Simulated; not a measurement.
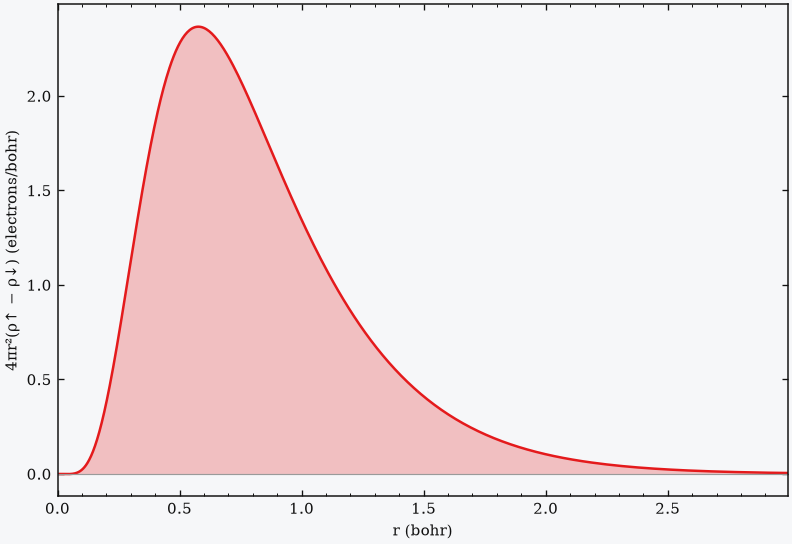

The copper ion Cu³⁺; electrons: [Ar] 3d8 (high spin). The calculation used the in-house radial solver at this level: scalar-relativistic Kohn-Sham, XLYP, spin-polarised, spherical densities, finite nucleus.

The plot shows the radial spin density.

Read the plot.

The curve integrates to 2 unpaired electrons, held by 3d (+2). Its largest value, 2.37 electrons/bohr, lies near r = 0.58 bohr. Regions of the opposite sign are negligible.

The run behind this took 0.18 s on one thread of Arm Neoverse V2. The host was shared with other jobs.
